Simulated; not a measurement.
# Sc2N2O: from a guess to a relaxed structure

Where does this trial cell of Sc2N2O go when cell and atoms are let free?

Program: an electronic-structure code. Level of theory: DFT PBE, scalar-relativistic, plane waves, PAW. These are calculated values, not measurements.

## (1) The starting structure

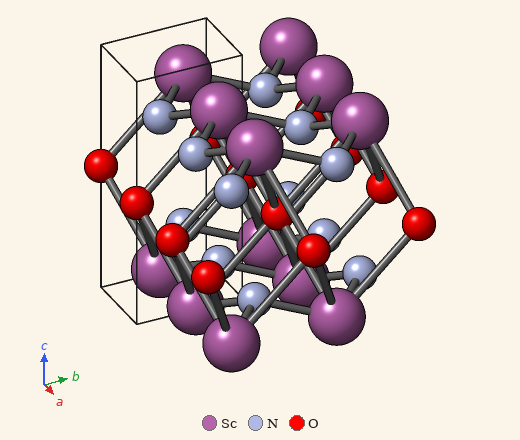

Start, viewed slightly off an axis; scandium pink, nitrogen light blue, oxygen red. 3×2×1 cells are drawn. Atoms on the faces are drawn again on the opposite ones.

Structure file:

```
Sc N O
1.0
     3.34494    0.00000    0.00000
    -1.67247    2.89681    0.00000
     0.00000    0.00000    5.73009
Sc N O
2 2 1
Direct
  0.33333 0.66667 0.85991
  0.66667 0.33333 0.14009
  0.33333 0.66667 0.23251
  0.66667 0.33333 0.76749
  0.00000 0.00000 0.50000
```

A structure generator made this guess: species swapped into a database cell of CaMg2N2 (P-3m1, No. 164), with O on the Ca sites and Sc on the Mg sites. Lengths come from tabulated atomic sizes and are only a guess.

## (2) A first look at the guess

input.yaml reads:

```yaml
crystal:
  lattice:
    - [3.34494317, 0.0, 0.0]
    - [-1.67247159, 2.89680576, 0.0]
    - [0.0, 0.0, 5.73009013]
  atoms:
    - { symbol: Sc, position: [0.33333333, 0.66666667, 0.85990518] }
    - { symbol: Sc, position: [0.66666667, 0.33333333, 0.14009482] }
    - { symbol: "N", position: [0.33333333, 0.66666667, 0.23250568] }
    - { symbol: "N", position: [0.66666667, 0.33333333, 0.76749432] }
    - { symbol: O, position: [0.0, 0.0, 0.5] }
basis:
  ecutwfc: 420
kpoints:
  mp_grid: { grid: [6, 6, 4] }
hamiltonian:
  xc: pbe
scf:
  occupations: { method: gaussian, width: 0.1 }
  lower_state_search: "off"
output:
  forces: true
  stress: true
  eigenvalues: true
```

Launch:

```console
$ dft run input.yaml --threads 1 --pin off --max-ram 2560MiB --backend cpu --events-out ev --progress --plain --runs-dir out
```

Output, cut to the lines that bear on the results:

```text
Warning: RAYON_NUM_THREADS=1 ignored (pool sized by the plan → 1); use --threads N
[...]
Pseudopotentials: kind: paw
Pseudopotential: Sc, paw, valence charge 11, recommended cutoff 420 eV (normal), Sc.paw
Pseudopotential: N, paw, valence charge 5, recommended cutoff 420 eV (normal), N.paw
Pseudopotential: O, paw, valence charge 6, recommended cutoff 420 eV (normal), O.paw
Functional definition: PBE
[...]
Crystal: 5 atoms, lattice volume = 55.523 Å³
Basis set: ecut = 420 eV, 1123 PW (Γ), exchange–correlation on 48×48×80 points (8 copies of the dense FFT grid, shifted against one another)
Bands: 24, of which v1, the nominal top of the filled ones, is band 19 counted from 1 (18 counted from 0)
Symmetry: 12 space group operations
[...]
SCF converged after 8 iterations
Free energy (F): -5603.322714 eV
[...]
E sigma→0 (E₀):  -5603.299174 eV
Entropy (-TS):   -0.047080 eV (-9.416 meV/atom)
Fermi energy:    10.376448 eV
[...]
--- Forces (eV/Å), atoms counted from 1 ---
  atom   1  Sc    -0.00000000    -0.00000000    -7.89306063
  atom   2  Sc     0.00000000     0.00000000     7.89306063
  atom   3  N     -0.00000000    -0.00000000    -1.50284403
  atom   4  N      0.00000000     0.00000000     1.50284403
  atom   5  O      0.00000000     0.00000000     0.00000000
[...]
--- Stress (GPa, compression-positive) ---
       46.519164       0.000000       0.000000
        0.000000      46.519164       0.000000
        0.000000       0.000000      16.811300
  P = ⅓ Tr σ = 36.6165 GPa (366.165 kbar)
--- Band table (eV; the first three rows and the last of 24) ---
[... band rows left out ...]
[...]
```

Run time: 2.2 s. Hardware: 1 thread of Intel Xeon Platinum 8259CL at 2.50GHz (Skylake/Cascade Lake), shared host; peak memory 0.4 GiB.

From the probe: pressure 36.6 GPa, largest force 7.89 eV/Å, gap on this mesh none (metal). A guess like this is first relaxed loosely on the coarse mesh.

## (3) Spin check on a coarse mesh

Edit input.yaml of step 2 so:

```diff
@@ -8,5 +8,5 @@
     - { symbol: Sc, position: [0.66666667, 0.33333333, 0.14009482] }
-    - { symbol: "N", position: [0.33333333, 0.66666667, 0.23250568] }
-    - { symbol: "N", position: [0.66666667, 0.33333333, 0.76749432] }
-    - { symbol: O, position: [0.0, 0.0, 0.5] }
+    - { symbol: "N", position: [0.33333333, 0.66666667, 0.23250568], spin: 1.0 }
+    - { symbol: "N", position: [0.66666667, 0.33333333, 0.76749432], spin: 1.0 }
+    - { symbol: O, position: [0.0, 0.0, 0.5], spin: 1.0 }
 basis:
@@ -24 +24,4 @@
   eigenvalues: true
+  populations: true
+magnetization:
+  spin_polarized: true
```

Launch:

```console
$ dft run input.yaml --threads 1 --pin off --max-ram 2560MiB --backend cpu --events-out ev --progress --plain --runs-dir out
```

Output, cut to the lines that bear on the results:

```text
[...]
SCF converged after 15 iterations
Magnetization: 2.1106 μB (20.0553 up, 17.9447 down)
Absolute magnetization: 2.2821 μB (∫|ρ↑−ρ↓|, with the PAW one-centre terms)
Spin contamination: 0.0632 ħ² per cell (⟨S²⟩ above its minimum at these occupations)
[...]
        0.000000      46.694458       0.000000
        0.000000       0.000000      23.713733
  P = ⅓ Tr σ = 39.0342 GPa (390.342 kbar)
--- Band table (eV; the first three rows and the last of 48) ---
[... band rows left out ...]
[...]
--- Löwdin populations: 5 sites ---
  site symbol       q [e]    m [muB]
     0     Sc     10.2506    -0.0187
     1     Sc     10.2506    -0.0187
     2      N      5.5499     0.3728
     3      N      5.5499     0.3728
     4      O      6.2721     1.4086
  spilling = 0.003337 (of n_electrons = 38.000000)
```

Run time: 7.3 s. Hardware: 1 thread of Intel Xeon Platinum 8259CL at 2.50GHz (Skylake/Cascade Lake), shared host; peak memory 0.43 GiB.

Site by site:

```
atom  moment in the atom's sphere (μB)  Löwdin electrons
 Sc1                              0.02             10.25
 Sc2                              0.02             10.25
  N3                              0.33              5.55
  N4                              0.33              5.55
  O5                              1.33              6.27
```

The same cell is solved with trial moments on N and O. The largest site moment that stays is 1.33 μB and the cell's total 2.11 μB. The workflow keeps spin only above 0.25 μB on a site, so spin is kept from here on.

## (4) Coarse relaxation

Edit input.yaml of step 3 so:

```diff
@@ -27 +27,6 @@
   spin_polarized: true
+relax:
+  adjacent_minimum: "off"
+  f_tol: 0.04
+  max_steps: 70
+  cell: { stress_tol: 0.4 }
```

Launch:

```console
$ dft run input.yaml --threads 1 --pin off --max-ram 2560MiB --backend cpu --events-out ev --progress --plain --runs-dir out
```

Output:

```text
Warning: RAYON_NUM_THREADS=1 ignored (pool sized by the plan → 1); use --threads N
Engine: dft, x86_64-unknown-linux-gnu
[... 5 set-up lines as earlier in the session ...]
  parameter kappa = 0.804
  parameter beta = 0.06672455060314922
  exchange = pbe_x(kappa = kappa, mu = beta*pi^2/3)
  correlation = pbe_c(beta = beta)
Crystal: 5 atoms, lattice volume = 55.523 Å³
Basis set: ecut = 420 eV, 1123 PW (Γ), exchange–correlation on 48×48×80 points (8 copies of the dense FFT grid, shifted against one another)
Bands: 26, of which v1, the nominal top of the filled ones, is band 19 counted from 1 (18 counted from 0)
[... 1 set-up line as earlier in the session ...]
Space group: P-3m1 (ITA 164), of the structure as read, at distance tolerance 3.8e-5 Å
Magnetic group: BNS 164.85 (UNI 1315), of the structure as read, at distance tolerance 3.8e-5 Å
k-points: 24 of 144
Non-local potential: Sc, projectors of the file, l = 0: 3, l = 1: 2, l = 2: 3, l = 3: 1
Non-local potential: N, projectors of the file, l = 0: 2, l = 1: 2, l = 2: 1
Non-local potential: O, projectors of the file, l = 0: 2, l = 1: 2, l = 2: 1
PAW form: soft (Blöchl's): semilocal exchange-correlation on the pseudo side does not see the compensation charge
PAW one-centre angular grid: Sc, 590 points (default); XC on 64 Gauss nodes
PAW one-centre angular grid: N, 110 points (default); XC on 64 Gauss nodes
PAW one-centre angular grid: O, 110 points (default); XC on 64 Gauss nodes
Initial density: superposition of atomic densities (chi_scale 0.1, normalization cell, long waves kept (reshape's long-wave potential 0.39 eV rms))
Starting moments: Σ|m| = 3 μB on 3 of 5 sites
Initial wavefunctions: pseudopotential atomic-orbital guess
Functional: x = pbe(κ = 0.804, μ = 0.2195149727645171), c = pbe(β = 0.06672455060314922)
SCF iter   1: F=—  HF=-5633.750188 eV  |F-HF|=—  |Δ(HF+E_count)|=         —  Δρ=2.45e-1 (↑2.45e-1 ↓1.89e-1)  dr2=2.53e2  dr2_m=1.56e0  M=0.129 μB ∫|m|=0.666 μB  β_m=0.30  ethr=3.10e-3  ⟨swp⟩=5.9  Hψ=5543  notcnv=0
preconditioner: auto → Kerker (q_TF=auto, 2.561 Å⁻¹)  [metal: Δε(μ)=0.034 eV  Ē_g=9.062 eV  σ=0.100 eV  W_gap=0.19  n_scr=22 (ndim 8)  ℏωp=23.4 eV  f_vac=0.000  D(μ)=1.60/eV (n_scr^D=10)]
spin=Collinear: Kerker preconditioning applied to the charge; magnetization (m = ρ↑ − ρ↓) channel mixes plain (no charge-response kernel on spin).
SCF iter   2: F=—  HF=-5606.747070 eV  |F-HF|=—  |Δ(HF+E_count)|=    2.70e1  Δρ=7.41e-2 (↑7.41e-2 ↓6.27e-2)  dr2=1.29e1  dr2_m=1.46e0  M=2.399 μB ∫|m|=2.481 μB  β_m=0.30  ethr=3.10e-3  ⟨swp⟩=4.0  Hψ=3609  notcnv=0  defer=100
SCF iter   3: F=—  HF=-5605.742743 eV  |F-HF|=—  |Δ(HF+E_count)|=    1.00e0  Δρ=5.65e-2 (↑5.65e-2 ↓4.38e-2)  dr2=8.24e0  dr2_m=7.51e-1  M=2.349 μB ∫|m|=2.464 μB  β_m=0.30  ethr=3.10e-3  ⟨swp⟩=2.5  Hψ=2185  notcnv=0  defer=88
SCF iter   4: F=—  HF=-5603.766896 eV  |F-HF|=—  |Δ(HF+E_count)|=    1.98e0  Δρ=2.32e-2 (↑2.32e-2 ↓1.68e-2)  dr2=5.50e-1  dr2_m=4.63e-2  M=2.097 μB ∫|m|=2.220 μB  β_m=0.30  ethr=3.10e-3  ⟨swp⟩=3.9  Hψ=2605  notcnv=0  defer=88
SCF iter   5: F=—  HF=-5603.785729 eV  |F-HF|=—  |Δ(HF+E_count)|=   1.88e-2  Δρ=2.27e-2 (↑1.09e-2 ↓2.27e-2)  dr2=4.76e-1  dr2_m=9.99e-2  M=2.111 μB ∫|m|=2.298 μB  β_m=0.30  ethr=1.45e-3  ⟨swp⟩=2.3  Hψ=1952  notcnv=0  defer=87
SCF iter   6: F=—  HF=-5603.754341 eV  |F-HF|=—  |Δ(HF+E_count)|=   3.14e-2  Δρ=1.07e-2 (↑8.74e-3 ↓1.07e-2)  dr2=8.26e-2  dr2_m=2.88e-2  M=2.111 μB ∫|m|=2.268 μB  β_m=0.30  ethr=1.25e-3  ⟨swp⟩=2.1  Hψ=1390  notcnv=0  defer=87
SCF iter   7: F=—  HF=-5603.770139 eV  |F-HF|=—  |Δ(HF+E_count)|=   1.58e-2  Δρ=6.74e-3 (↑6.74e-3 ↓5.48e-3)  dr2=2.38e-2  dr2_m=1.43e-2  M=2.110 μB ∫|m|=2.254 μB  β_m=0.30  ethr=2.17e-4  ⟨swp⟩=2.6  Hψ=2030  notcnv=0  defer=86
Mixer restart at iter 7: flushing history
spin-set hold released at iteration 7 (site moments contracting): the magnetisation degrees of freedom join the quasi-Newton model from the next iteration; the mixer history was flushed
SCF iter   8: F=—  HF=-5603.774705 eV  |F-HF|=—  |Δ(HF+E_count)|=   4.57e-3  Δρ=5.66e-3 (↑4.63e-3 ↓5.66e-3)  dr2=6.03e-3  dr2_m=1.17e-2  M=2.111 μB ∫|m|=2.266 μB  β_m=0.60  ethr=6.26e-5  ⟨swp⟩=1.4  Hψ=1284  notcnv=0  defer=86
SCF iter   9: F=—  HF=-5603.783565 eV  |F-HF|=—  |Δ(HF+E_count)|=   8.86e-3  Δρ=2.99e-3 (↑2.65e-3 ↓2.99e-3)  dr2=2.58e-3  dr2_m=3.37e-3  M=2.110 μB ∫|m|=2.271 μB  β_m=0.80  ethr=1.59e-5  ⟨swp⟩=2.0  Hψ=1691  notcnv=0  defer=86
SCF iter  10: F=—  HF=-5603.788725 eV  |F-HF|=—  |Δ(HF+E_count)|=   5.16e-3  Δρ=1.33e-3 (↑4.70e-4 ↓1.33e-3)  dr2=2.11e-3  dr2_m=1.45e-4  M=2.111 μB ∫|m|=2.277 μB  β_m=0.80  ethr=6.79e-6  ⟨swp⟩=2.0  Hψ=1745  notcnv=0  defer=86
SCF iter  11: F=—  HF=-5603.788757 eV  |F-HF|=—  |Δ(HF+E_count)|=   3.15e-5  Δρ=4.70e-4 (↑3.68e-4 ↓4.70e-4)  dr2=4.25e-4  dr2_m=2.76e-5  M=2.111 μB ∫|m|=2.274 μB  β_m=0.84  ethr=5.56e-6  ⟨swp⟩=2.0  Hψ=1553  notcnv=0  defer=86
SCF iter  12: F=—  HF=-5603.788804 eV  |F-HF|=—  |Δ(HF+E_count)|=   4.74e-5  Δρ=1.94e-4 (↑1.12e-4 ↓1.94e-4)  dr2=2.01e-5  dr2_m=8.91e-6  M=2.111 μB ∫|m|=2.271 μB  β_m=0.92  ethr=1.12e-6  ⟨swp⟩=2.0  Hψ=1605  notcnv=0  defer=86
SCF iter  13: F=—  HF=-5603.788659 eV  |F-HF|=—  |Δ(HF+E_count)|=   1.46e-4  Δρ=1.02e-4 (↑2.67e-5 ↓1.02e-4)  dr2=9.82e-6  dr2_m=1.31e-6  M=2.111 μB ∫|m|=2.269 μB  β_m=0.96  ethr=5.30e-8  ⟨swp⟩=2.0  Hψ=1730  notcnv=0  defer=86
SCF iter  14: F=—  HF=-5603.788659 eV  |F-HF|=—  |Δ(HF+E_count)|=   4.88e-7  Δρ=1.23e-5 (↑6.12e-6 ↓1.23e-5)  dr2=3.33e-7  dr2_m=8.55e-9  M=2.111 μB ∫|m|=2.269 μB  β_m=0.98  ethr=2.58e-8  ⟨swp⟩=2.1  Hψ=1559  notcnv=0  defer=86
SCF iter  15: F=-5603.788659 eV  HF=-5603.788659 eV  |F-HF|=7.34e-10  |Δ(HF+E_count)|=   2.28e-9  Δρ=2.28e-6 (↑1.39e-6 ↓2.28e-6)  dr2=4.45e-9  dr2_m=6.75e-10  M=2.111 μB ∫|m|=2.269 μB  ethr=2.63e-10  ⟨swp⟩=10.8  Hψ=5810  notcnv=0
SCF 1 converged in 15 iterations: F = -5603.788659 eV  dr2 = 4.45e-9
relax step   1: F+E_penalty+E_count = -5603.78865918 eV  Δ(F+E_penalty+E_count) = +0.000e0 eV  max|allowed force component| = 7.742e0 eV/Å  Δτ_max = 0.0000 Å  P = +39.034 GPa  Ω = 55.523 Å³  (15 SCF iters, dr2 threshold 1.00e-7 eV, accepted)
[... from here on, the SCF cycles and remarks between the steps are left out ...]
relax step   2: F+E_penalty+E_count = -5607.63027160 eV  Δ(F+E_penalty+E_count) = -3.842e0 eV  max|allowed force component| = 4.785e0 eV/Å  Δτ_max = 0.1773 Å  P = +13.926 GPa  Ω = 60.963 Å³  energy of the carried Pulay correction = -1.805e-2 eV  (11 SCF iters, dr2 threshold 5.00e-7 eV, accepted)
relax step   3: F+E_penalty+E_count = -5609.97699627 eV  Δ(F+E_penalty+E_count) = -2.347e0 eV  max|allowed force component| = 2.301e0 eV/Å  Δτ_max = 0.1949 Å  P = -2.168 GPa  Ω = 63.819 Å³  energy of the carried Pulay correction = -2.687e-2 eV  (12 SCF iters, dr2 threshold 5.00e-7 eV, accepted)
relax step   4: F+E_penalty+E_count = -5610.77794113 eV  Δ(F+E_penalty+E_count) = -8.009e-1 eV  max|allowed force component| = 1.018e0 eV/Å  Δτ_max = 0.1632 Å  P = -5.657 GPa  Ω = 62.223 Å³  energy of the carried Pulay correction = -2.199e-2 eV  (11 SCF iters, dr2 threshold 5.00e-7 eV, accepted)
relax step   5: F+E_penalty+E_count = -5611.08548206 eV  Δ(F+E_penalty+E_count) = -3.075e-1 eV  max|allowed force component| = 7.502e-1 eV/Å  Δτ_max = 0.1596 Å  P = -2.272 GPa  Ω = 58.801 Å³  energy of the carried Pulay correction = -1.108e-2 eV  (10 SCF iters, dr2 threshold 5.00e-7 eV, accepted)
relax step   6: F+E_penalty+E_count = -5611.14295548 eV  Δ(F+E_penalty+E_count) = -5.747e-2 eV  max|allowed force component| = 2.938e-1 eV/Å  Δτ_max = 0.0219 Å  P = +2.582 GPa  Ω = 57.627 Å³  energy of the carried Pulay correction = -7.187e-3 eV  (8 SCF iters, dr2 threshold 5.00e-7 eV, accepted)
relax step   7: F+E_penalty+E_count = -5611.17106259 eV  Δ(F+E_penalty+E_count) = -2.811e-2 eV  max|allowed force component| = 2.538e-1 eV/Å  Δτ_max = 0.0789 Å  P = +0.087 GPa  Ω = 58.873 Å³  energy of the carried Pulay correction = -1.132e-2 eV  (8 SCF iters, dr2 threshold 5.00e-7 eV, accepted)
relax step   8: F+E_penalty+E_count = -5611.17981432 eV  Δ(F+E_penalty+E_count) = -8.752e-3 eV  max|allowed force component| = 2.743e-2 eV/Å  Δτ_max = 0.0256 Å  P = -0.146 GPa  Ω = 58.803 Å³  energy of the carried Pulay correction = -1.109e-2 eV  (8 SCF iters, dr2 threshold 5.00e-7 eV, accepted)
relax step   9: F+E_penalty+E_count = -5611.19514939 eV  Δ(F+E_penalty+E_count) = -1.534e-2 eV  max|allowed force component| = 2.627e-2 eV/Å  Δτ_max = 0.0000 Å  P = +0.230 GPa  Ω = 58.803 Å³  stress off target by 3.19e-1 GPa  SCF on the basis re-selected at this cell (its energy is not comparable with the rows above)  (5 SCF iters)
basis re-selected at this cell: Δ(F+E_penalty+E_count) = -1.534e-2 eV, ΔP = +0.376 GPa vs the last step (what re-selecting the basis moved, of the pressure what is left beyond the Pulay correction that the steps carried, after the strain that the cell walked since its last selection, with what the two solves' SCF thresholds leave and, on support functions, any second-order correction that the steps lacked; it is no measure of the basis error at this ecutwfc). This SCF's stress stands 3.19e-1 GPa from its target on what of the cell is left free (relax.cell.stress_tol is 4.00e-1 GPa) and its largest allowed force component is 2.63e-2 eV/Å (relax.f_tol is 4.00e-2 eV/Å): within both
SCF converged after 5 iterations
Magnetization: 1.9843 μB (19.9921 up, 18.0079 down)
Absolute magnetization: 2.0112 μB (∫|ρ↑−ρ↓|, with the PAW one-centre terms)
Spin contamination: 0.0142 ħ² per cell (⟨S²⟩ above its minimum at these occupations)
Per-site moments (μB) at R_I (Å): [(0.04187671012353658, 0.8647629734846984), (0.041876710123536644, 0.8647629734846989), (0.7119036537807203, 0.8647629734846989), (0.7119036537807201, 0.8647629734846984), (0.175193292527172, 1.002968463405558)]
Free energy (F): -5611.195149 eV
Harris-Foulkes:  -5611.195149 eV  (|F-HF|=6.63e-9)
Internal energy: -5611.184299 eV  (E = F + TS)
E sigma→0 (E₀):  -5611.189724 eV
Entropy (-TS):   -0.010850 eV (-2.170 meV/atom)
Fermi energy:    9.730112 eV
--- Per-component energies (eV) ---
  E_band       = -260.616387
  E_kinetic    = 958.107212
  E_local      = -2073.341287  (includes V_loc(G=0)·N_el)
  E_nonlocal   = 300.423598
  E_hartree    = 682.062718
  E_xc         = -405.019099
  E_vxc        = -508.351847  (∫ρ·V_xc dr)
  E_paw        = -2320.410081  (= ΣΔE_a)
  E_vpaw       = -301.583419  (= ΣTr[D̂ρ^β])
  E_aug_tail   = 0.002613  (compensation charges beyond the density's cutoff)
  E_ewald      = -2753.009973
  E_smearing   = -0.010850  (= −TS)
  E_closure    = -0.000000  (closes the sum)
  Σ components = -5611.195149   (vs F -5611.195149, Δ=0.00e0)
--- Forces (eV/Å), atoms counted from 1 ---
  atom   1  Sc    -0.00000000     0.00000000     0.01557457
  atom   2  Sc     0.00000000    -0.00000000    -0.01557457
  atom   3  N     -0.00000000     0.00000000    -0.02627356
  atom   4  N      0.00000000    -0.00000000     0.02627356
  atom   5  O      0.00000000     0.00000000     0.00000000
  max |Σ_I F_I| component: 3.47e-18 eV/Å
--- Stress (GPa, compression-positive) ---
        0.318930      -0.000000      -0.000000
       -0.000000       0.318930      -0.000000
       -0.000000      -0.000000       0.053124
  P = ⅓ Tr σ = 0.2303 GPa (2.303 kbar)
--- Band table (eV; the first three rows and the last of 48) ---
  k-point 0 ↑: bands = ["-38.2555", "-38.2224", "-17.1608", "-16.8193", "-16.7918", "-16.7918", "-16.7570", "-16.7570", "-7.3705", "-4.0533", "-2.7421", "6.2036", "6.6698", "6.6712", "6.6712", "6.8927", "6.8927", "8.8344", "8.8344", "9.9484", "13.1900", "13.1900", "13.2760", "14.4952", "14.4952", "14.8490"]
[... 3 lines left out ...]
--- Relaxed structure (8 steps of the walk, 8 accepted, 1 SCFs on fresh bases) ---
  F+E_penalty+E_count = -5611.19514939 eV   max|allowed force component| = 2.627e-2 eV/Å   (the final SCF, on the basis selected at the relaxed cell)
  cell:  # Å, volume = 58.8031 Å³
    - [3.438194915657546, 2.9672294252864036e-9, 1.299006571704983e-17]
    - [-1.719097460398469, 2.9775641386383156, -3.2475164284534004e-18]
    - [2.2252768894581544e-17, 6.423821078155908e-18, 5.743926154209542]
  atoms:
    - { symbol: Sc, position: [0.3333333333333332, 0.6666666666666666, 0.7444496813656426] }
    - { symbol: Sc, position: [0.6666666666666665, 0.33333333333333326, 0.25555031863435745] }
    - { symbol: N, position: [0.3333333333333332, 0.6666666666666666, 0.13818294272912665] }
    - { symbol: N, position: [0.6666666666666665, 0.33333333333333326, 0.8618170572708731] }
    - { symbol: O, position: [0.0, -3.851859888774472e-34, 0.49999999999999994] }
--- Löwdin populations: 5 sites ---
  site symbol       q [e]    m [muB]
     0     Sc      9.9901     0.0392
     1     Sc      9.9901     0.0392
     2      N      5.5629     0.8598
     3      N      5.5629     0.8598
     4      O      6.7875     0.1835
  spilling = 0.002801 (of n_electrons = 38.000000)
```

Run time: 54 s. Hardware: 1 thread of Intel Xeon Platinum 8259CL at 2.50GHz (Skylake/Cascade Lake), shared host; peak memory 0.44 GiB.

Relaxation path:

```csv
step,E - E(step 1) (eV/cell),largest force component (eV/Å),pressure (GPa),volume (Å³)
1,0.0000,7.7418,39.03,55.52
2,-3.8416,4.7852,13.93,60.96
3,-6.1883,2.3010,-2.17,63.82
4,-6.9893,1.0183,-5.66,62.22
5,-7.2968,0.7502,-2.27,58.80
6,-7.3543,0.2938,2.58,57.63
7,-7.3824,0.2538,0.09,58.87
8,-7.3912,0.0274,-0.15,58.80
9,-7.4065,0.0263,0.23,58.80
```

Step 1 is the start. Step 9 repeats the geometry before it on a plane-wave basis chosen anew for that cell, so its energy need not be comparable with the rows above.

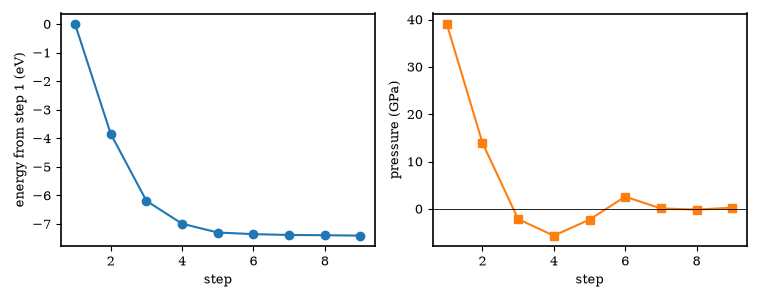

Energy and pressure along the relaxation.

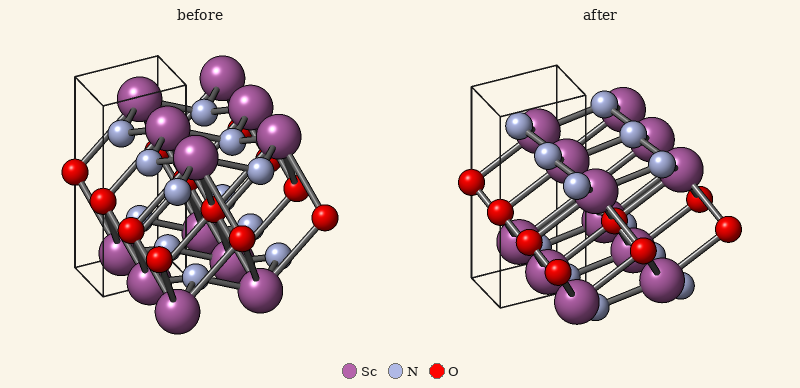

The structure before (left) and after (right) the relaxation, drawn at the same scale.

|  | before | after | change |
| --- | --- | --- | --- |
| a (Å) | 3.345 | 3.438 | +2.8 % |
| b (Å) | 3.345 | 3.438 | +2.8 % |
| c (Å) | 5.730 | 5.744 | +0.2 % |
| volume (Å³/atom) | 11.10 | 11.76 | +5.9 % |
| shortest distance (Å) | 2.002 | 2.096 | +4.7 % |
| space group (0.01 Å) | P-3m1 | P-3m1 | same |

The run keeps the 12 symmetry operations of the start, so it could not have lowered the symmetry.

Per atom:

| atom | moment in the atom's sphere (μB) | Löwdin electrons |
| --- | --- | --- |
| Sc1 | 0.04 | 9.99 |
| Sc2 | 0.04 | 9.99 |
| N3 | 0.71 | 5.56 |
| N4 | 0.71 | 5.56 |
| O5 | 0.18 | 6.79 |

(Continued in part 2 of 3.)
